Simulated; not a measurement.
# C4H13NSi: one molecule under many settings, part 2 of 2

Gaussian basis; the settings change from run to run. The steps go on from the part before.

## (7) HSE06/def2-SVP

Options: high accuracy.

Input file in.yaml:

```yaml
crystal:
  periodic: [false, false, false]
  atoms:
    - {symbol: C, position_ang: [-0.962543, -1.622024, -0.582108]}
    - {symbol: C, position_ang: [-0.155562, -0.338235, -0.722666]}
    - {symbol: C, position_ang: [1.290756, -0.635096, -1.105213]}
    - {symbol: N, position_ang: [-0.270782, 0.508802, 0.461035]}
    - {symbol: C, position_ang: [0.247591, -0.021851, 1.701584]}
    - {symbol: Si, position_ang: [-0.488317, 2.201424, 0.278198]}
    - {symbol: H, position_ang: [-0.970657, -2.169142, -1.527590]}
    - {symbol: H, position_ang: [-0.534929, -2.286418, 0.173007]}
    - {symbol: H, position_ang: [-1.993768, -1.400245, -0.300998]}
    - {symbol: H, position_ang: [-0.602908, 0.234678, -1.544168]}
    - {symbol: H, position_ang: [1.784731, -1.246156, -0.345217]}
    - {symbol: H, position_ang: [1.862232, 0.288430, -1.223500]}
    - {symbol: H, position_ang: [1.334114, -1.186596, -2.047477]}
    - {symbol: H, position_ang: [0.022217, 0.668989, 2.517236]}
    - {symbol: H, position_ang: [1.335652, -0.173664, 1.692791]}
    - {symbol: H, position_ang: [-0.221556, -0.978217, 1.954063]}
    - {symbol: H, position_ang: [-1.440461, 2.428163, -0.841920]}
    - {symbol: H, position_ang: [0.750080, 2.983111, -0.036030]}
    - {symbol: H, position_ang: [-1.027688, 2.739649, 1.555676]}
basis:
  gaussian: {orbitals: def2-SVP}
hamiltonian: {xc: {name: HSE06}}
accuracy: high
output: {forces: true}
```

Command:

```sh
$ dft run in.yaml --threads 4 --pin off --events-out ev --progress --plain --max-ram 11315MiB
```

The program printed (excerpt; [...] marks lines left out):

```text
Functional definition: HSE06
  name "HSE06"
  cite "Heyd, Scuseria & Ernzerhof, J. Chem. Phys. 118, 8207 (2003) doi:10.1063/1.1564060"
  cite "Krukau, Vydrov, Izmaylov & Scuseria, J. Chem. Phys. 125, 224106 (2006) doi:10.1063/1.2404663"
  cite "Heyd & Scuseria, J. Chem. Phys. 120, 7274 (2004) doi:10.1063/1.1668634"
  cite "Ernzerhof & Perdew, J. Chem. Phys. 109, 3313 (1998) doi:10.1063/1.476928"
  cite "Perdew, Burke & Ernzerhof, Phys. Rev. Lett. 77, 3865 (1996) doi:10.1103/PhysRevLett.77.3865"
  parent pbe
[...]
  # The whole range is PBE's own exchange, as in plane waves. The composition of these papers is wPBEh.
[...]
3875 factors; integrals over basis functions are off by at most 9.7e-9 eV
133 factors; integrals over basis functions are off by at most 2.1e-9 eV
[...]
Atom 9 at    -0.602908     0.234678    -1.544168 Å, force    -0.109528     0.127317    -0.210042 eV/Å
Atom 10 at     1.784731    -1.246156    -0.345217 Å, force     0.148780    -0.160426     0.190862 eV/Å
Atom 11 at     1.862232     0.288430    -1.223500 Å, force     0.166225     0.240330    -0.036010 eV/Å
Atom 12 at     1.334114    -1.186596    -2.047477 Å, force     0.035298    -0.143511    -0.249356 eV/Å
Atom 13 at     0.022217     0.668989     2.517236 Å, force    -0.049015     0.162217     0.242647 eV/Å
Atom 14 at     1.335652    -0.173664     1.692791 Å, force     0.289927    -0.051814     0.034073 eV/Å
Atom 15 at    -0.221556    -0.978217     1.954063 Å, force    -0.108128    -0.259409     0.096309 eV/Å
Atom 16 at    -1.440461     2.428163    -0.841920 Å, force    -0.100151     0.050023    -0.103858 eV/Å
Atom 17 at     0.750080     2.983111    -0.036030 Å, force     0.117871     0.106662    -0.031150 eV/Å
Atom 18 at    -1.027688     2.739649     1.555676 Å, force    -0.062201     0.074554     0.118859 eV/Å
Dipole moment:     0.074902    -0.229572    -0.000142 e Å
```

Wall time 11 s (4 threads of Arm Neoverse V2, shared host); peak memory 0.94 GiB.

Largest force 0.478 eV/Å, dipole 1.16 D.

## (8) PBE-QIDH/cc-pVTZ-DK

Set apart from the defaults: charge +1, multiplicity 2, coordinates scaled by 0.92.

Input file in.yaml:

```yaml
crystal:
  periodic: [false, false, false]
  atoms:
    - {symbol: C, position_ang: [-0.885540, -1.492262, -0.535539]}
    - {symbol: C, position_ang: [-0.143117, -0.311176, -0.664853]}
    - {symbol: C, position_ang: [1.187495, -0.584288, -1.016796]}
    - {symbol: N, position_ang: [-0.249119, 0.468098, 0.424152]}
    - {symbol: C, position_ang: [0.227783, -0.020103, 1.565457]}
    - {symbol: Si, position_ang: [-0.449252, 2.025310, 0.255942]}
    - {symbol: H, position_ang: [-0.893005, -1.995611, -1.405383]}
    - {symbol: H, position_ang: [-0.492135, -2.103504, 0.159166]}
    - {symbol: H, position_ang: [-1.834267, -1.288225, -0.276919]}
    - {symbol: H, position_ang: [-0.554675, 0.215904, -1.420635]}
    - {symbol: H, position_ang: [1.641953, -1.146463, -0.317600]}
    - {symbol: H, position_ang: [1.713254, 0.265355, -1.125620]}
    - {symbol: H, position_ang: [1.227384, -1.091668, -1.883679]}
    - {symbol: H, position_ang: [0.020440, 0.615470, 2.315857]}
    - {symbol: H, position_ang: [1.228800, -0.159771, 1.557367]}
    - {symbol: H, position_ang: [-0.203832, -0.899960, 1.797738]}
    - {symbol: H, position_ang: [-1.325225, 2.233910, -0.774567]}
    - {symbol: H, position_ang: [0.690073, 2.744462, -0.033147]}
    - {symbol: H, position_ang: [-0.945473, 2.520477, 1.431222]}
basis:
  gaussian: {orbitals: cc-pVTZ-DK}
total_charge: 1
magnetization: {spin_polarized: true, initial_magnetization: 1}
hamiltonian: {xc: {name: PBE-QIDH}}
output: {forces: true}
```

Same command.

The program printed (excerpt; [...] marks lines left out):

```text
Functional definition: PBE-QIDH
  name "PBE-QIDH"
  cite "Brémond, Sancho-García, Pérez-Jiménez & Adamo, J. Chem. Phys. 141, 031101 (2014) doi:10.1063/1.4890314"
  cite "Perdew, Burke & Ernzerhof, Phys. Rev. Lett. 77, 3865 (1996) doi:10.1103/PhysRevLett.77.3865"
[...]
2012 factors; integrals over basis functions are off by at most 1.3e-3 eV
[...]
mean field -13713.72597337 eV, -503.9701340239 hartree, gradient 8.1e-6 eV, S^2 0.759688; 2 other end points of the search recorded, 0 dependent functions left out
10 core orbitals not correlated: weight in the atoms' cores, before any rotation towards them, 1.000 or more for the frozen orbitals, at most 0.000 for the correlated occupied ones
reference -13713.72598786 eV, -503.9701345565 hartree; 19, 18 occupied and 337, 338 virtual orbitals, 2012 factors
second order -30.69635027 eV of doubles, -0.00000000 eV of singles
[...]
Atom 9 at    -0.554675     0.215904    -1.420635 Å, force    -1.411762     1.832901    -2.729484 eV/Å
Atom 10 at     1.641953    -1.146463    -0.317600 Å, force     1.695766    -2.058890     2.387473 eV/Å
Atom 11 at     1.713254     0.265355    -1.125620 Å, force     2.079081     2.961269    -0.512312 eV/Å
Atom 12 at     1.227384    -1.091668    -1.883679 Å, force    -0.004056    -1.703751    -3.029754 eV/Å
Atom 13 at     0.020440     0.615470     2.315857 Å, force    -0.553987     2.161729     2.817078 eV/Å
Atom 14 at     1.228800    -0.159771     1.557367 Å, force     3.487934    -0.564390    -0.291443 eV/Å
Atom 15 at    -0.203832    -0.899960     1.797738 Å, force    -1.331810    -3.256587     0.763365 eV/Å
Atom 16 at    -1.325225     2.233910    -0.774567 Å, force    -1.667995     0.155775    -1.977945 eV/Å
Atom 17 at     0.690073     2.744462    -0.033147 Å, force     2.460735     0.679661    -0.513569 eV/Å
Atom 18 at    -0.945473     2.520477     1.431222 Å, force    -0.912411     0.713738     2.321567 eV/Å
Dipole moment:     0.107510    -0.100247     0.202491 e Å
```

Wall time 91 s (4 threads of Arm Neoverse V2, shared host); peak memory 2.2 GiB.

Largest force 7.171 eV/Å, ⟨S²⟩ 0.760.

## (9) PBEsol/6-31G*

Input file in.yaml:

```yaml
crystal:
  periodic: [false, false, false]
  atoms:
    - {symbol: C, position_ang: [-0.962543, -1.622024, -0.582108]}
    - {symbol: C, position_ang: [-0.155562, -0.338235, -0.722666]}
    - {symbol: C, position_ang: [1.290756, -0.635096, -1.105213]}
    - {symbol: N, position_ang: [-0.270782, 0.508802, 0.461035]}
    - {symbol: C, position_ang: [0.247591, -0.021851, 1.701584]}
    - {symbol: Si, position_ang: [-0.488317, 2.201424, 0.278198]}
    - {symbol: H, position_ang: [-0.970657, -2.169142, -1.527590]}
    - {symbol: H, position_ang: [-0.534929, -2.286418, 0.173007]}
    - {symbol: H, position_ang: [-1.993768, -1.400245, -0.300998]}
    - {symbol: H, position_ang: [-0.602908, 0.234678, -1.544168]}
    - {symbol: H, position_ang: [1.784731, -1.246156, -0.345217]}
    - {symbol: H, position_ang: [1.862232, 0.288430, -1.223500]}
    - {symbol: H, position_ang: [1.334114, -1.186596, -2.047477]}
    - {symbol: H, position_ang: [0.022217, 0.668989, 2.517236]}
    - {symbol: H, position_ang: [1.335652, -0.173664, 1.692791]}
    - {symbol: H, position_ang: [-0.221556, -0.978217, 1.954063]}
    - {symbol: H, position_ang: [-1.440461, 2.428163, -0.841920]}
    - {symbol: H, position_ang: [0.750080, 2.983111, -0.036030]}
    - {symbol: H, position_ang: [-1.027688, 2.739649, 1.555676]}
basis:
  gaussian: {orbitals: "6-31G*"}
hamiltonian: {xc: {name: PBEsol}}
```

The command is unchanged.

The program printed:

```text
Functional definition: PBEsol
  name "PBEsol"
  cite "Perdew et al., Phys. Rev. Lett. 100, 136406 (2008) doi:10.1103/PhysRevLett.100.136406"
  cite "Perdew, Burke & Ernzerhof, Phys. Rev. Lett. 77, 3865 (1996) doi:10.1103/PhysRevLett.77.3865"
  parent pbesol
  exchange = pbesol_x
  correlation = pbesol_c
1634 factors; their error is unknown
mean field evaluation 1: about -13661.6951 eV, gradient 7.6e1 eV
mean field evaluation 2: about -13624.6713 eV, gradient 1.4e2 eV
mean field evaluation 4: about -13675.1280 eV, gradient 8.9e0 eV
mean field evaluation 8: about -13675.3038 eV, gradient 2.2e-1 eV
mean field evaluation 16: about -13675.1802 eV, gradient 4.9e-4 eV
mean field -13675.18019236 eV, -502.5536026990 hartree, gradient 2.2e-5 eV, S^2 0.000000; 0 other end points of the search recorded, 0 dependent functions left out
reference -13675.18022637 eV, -502.5536039492 hartree; 29, 29 occupied and 91, 91 virtual orbitals, 1634 factors
Total energy: -13675.18022637 eV, -502.5536039492 hartree
```

Run time: 1.4 s. Hardware: 4 threads of Arm Neoverse V2, shared host.

## (10) revPBE0/cc-pVTZ-DK

Set apart from the defaults: charge +1, multiplicity 2, atoms shaken by 0.03 Å, D3(BJ) dispersion, the search for lower states set to full.

Input file in.yaml:

```yaml
crystal:
  periodic: [false, false, false]
  atoms:
    - {symbol: C, position_ang: [-0.942101, -1.593658, -0.569650]}
    - {symbol: C, position_ang: [-0.172748, -0.286815, -0.704865]}
    - {symbol: C, position_ang: [1.254238, -0.629888, -1.148155]}
    - {symbol: N, position_ang: [-0.273277, 0.432314, 0.478632]}
    - {symbol: C, position_ang: [0.258055, -0.039268, 1.695193]}
    - {symbol: Si, position_ang: [-0.488190, 2.192864, 0.309656]}
    - {symbol: H, position_ang: [-0.969897, -2.195853, -1.494596]}
    - {symbol: H, position_ang: [-0.521833, -2.229877, 0.163503]}
    - {symbol: H, position_ang: [-1.994946, -1.417269, -0.300266]}
    - {symbol: H, position_ang: [-0.600977, 0.257458, -1.525800]}
    - {symbol: H, position_ang: [1.773196, -1.251041, -0.349226]}
    - {symbol: H, position_ang: [1.910135, 0.325650, -1.223594]}
    - {symbol: H, position_ang: [1.322120, -1.182360, -2.074914]}
    - {symbol: H, position_ang: [0.057984, 0.637057, 2.463997]}
    - {symbol: H, position_ang: [1.287634, -0.182594, 1.750868]}
    - {symbol: H, position_ang: [-0.231411, -0.986019, 1.965751]}
    - {symbol: H, position_ang: [-1.404024, 2.397656, -0.863142]}
    - {symbol: H, position_ang: [0.769354, 3.021577, -0.013718]}
    - {symbol: H, position_ang: [-1.018238, 2.757449, 1.553924]}
basis:
  gaussian: {orbitals: cc-pVTZ-DK}
total_charge: 1
magnetization: {spin_polarized: true, initial_magnetization: 1}
hamiltonian: {xc: {name: revPBE0}, dispersion: d3bj}
scf: {lower_state_search: full}
```

Launched as before.

The program printed (excerpt; [...] marks lines left out):

```text
Functional definition: revPBE0
  name "revPBE0"
  cite "Zhang & Yang, Phys. Rev. Lett. 80, 890 (1998) doi:10.1103/PhysRevLett.80.890"
  cite "Adamo & Barone, J. Chem. Phys. 110, 6158 (1999) doi:10.1063/1.478522"
  cite "Perdew, Burke & Ernzerhof, Phys. Rev. Lett. 77, 3865 (1996) doi:10.1103/PhysRevLett.77.3865"
[...]
1939 factors; their error is unknown
[...]
mean field -13736.83715005 eV, -504.8194541018 hartree, gradient 4.3e-5 eV, S^2 0.756202; 5 other end points of the search recorded, 0 dependent functions left out
reference -13736.83719626 eV, -504.8194557998 hartree; 29, 28 occupied and 337, 338 virtual orbitals, 1939 factors
Total energy: -13737.83426285 eV, -504.8560973212 hartree
Relativity: scalar
```

Wall time 62 s (4 threads of Arm Neoverse V2, shared host); peak memory 2.4 GiB.

⟨S²⟩ 0.756.

## (11) All runs side by side

```
              level  charge  multiplicity  geometry  functions  energy (eV)     time
 PBE-QIDH/def2-SVPD       0             1   relaxed        228   -13706.836     22 s
       B3LYP/STO-3G       0             1   relaxed         47   -13566.021    1.9 s
    CCSD(T)/cc-pVDZ       0             1    shaken        153   -13698.220  7.9 min
    rPW86-PBE/6-31G       0             1    shaken         84   -13746.146    1.2 s
 r2SCAN50/6-31++G**       0             1    shaken        196   -13734.563     28 s
     HSE06/def2-SVP       0             1   relaxed        153   -13710.313     11 s
PBE-QIDH/cc-pVTZ-DK       1             2    scaled        366   -13723.958     91 s
      PBEsol/6-31G*       0             1   relaxed        120   -13675.180    1.4 s
 revPBE0/cc-pVTZ-DK       1             2    shaken        366   -13737.834     62 s
```

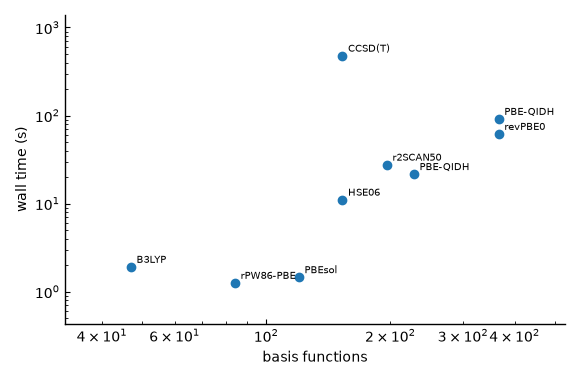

Wall time against the number of basis functions (shared host).

## (12) Outcome

What follows sums up all 2 parts.

| quantity | value |
| --- | --- |
| runs | 9 |
| quickest | rPW86-PBE/6-31G, 1.2 s |
| slowest | CCSD(T)/cc-pVDZ, 7.9 min |
| spread of total energies, same state and geometry | 144.3 eV |
| dipole, same state and geometry | 1.15 to 1.16 D |

**Reading.** Run time spans a factor of 380, from rPW86-PBE/6-31G to CCSD(T)/cc-pVDZ. The jobs differ in tasks and options as well as level. The totals spread over 144 eV; they can't be compared across methods or bases. At the PBE0-D4/def2-TZVP geometry and in the same state, the sound runs without point charges leave forces up to 0.51 eV/Å (PBE-QIDH/def2-SVPD), against 15.9 eV/Å where the atoms were moved.
